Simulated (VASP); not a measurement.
# Optical absorption of BAs with and without excitons

BAs in the cubic space group F4̄3m, with a = 4.777 Å. VASP solved the Bethe–Salpeter equation on G₀W₀ levels that start from PBE, with 4 filled and 4 empty bands. The dashed curve leaves the interaction of electron and hole out. All lines were widened by a Gaussian of 0.71 eV.

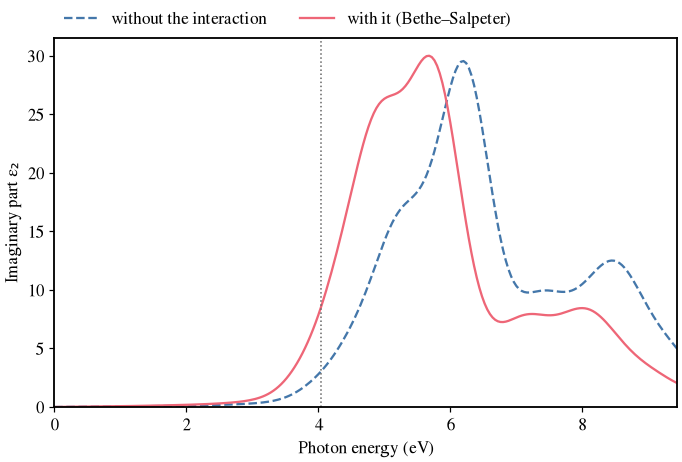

The dotted line marks the smallest vertical gap on the mesh, 4.04 eV. The run's lowest bright exciton lies at 3.85 eV, 0.19 eV below that gap: an electron and a hole bound to each other. The wide lines of the plot merge it with its neighbours. The interaction adds strength to the first part of the spectrum. The tallest peak lies at 5.7 eV with the interaction and at 6.2 eV without.

On a mesh of 8 × 8 × 8 k-points a binding energy isn't settled, but the trend is clear. Only the bands nearest the gap take part, so both curves lack strength, most of all at high energy. Spin–orbit coupling isn't included.

Values given without a source come from calculations.

Wall times in the study that this comes from, which may hold more runs than are used here (VASP, PBE, BAs, 2 atoms, k-mesh 8×8×8, cutoff 340 eV), all on 8 MPI ranks of AMD EPYC 7R43 (Zen 3), shared host:

| run | bands | screening cutoff | runs | wall time |
| --- | --- | --- | --- | --- |
| SCF and bands | – | – | 1 | 4.4 s |
| empty bands | – | – | 1 | 4.2 s |
| ALGO = BSE | 64 | 100 eV | 2 | 1.8 to 3.4 min each |

Each time is that of one step. Some steps read the files of earlier runs, which need not all be listed here.
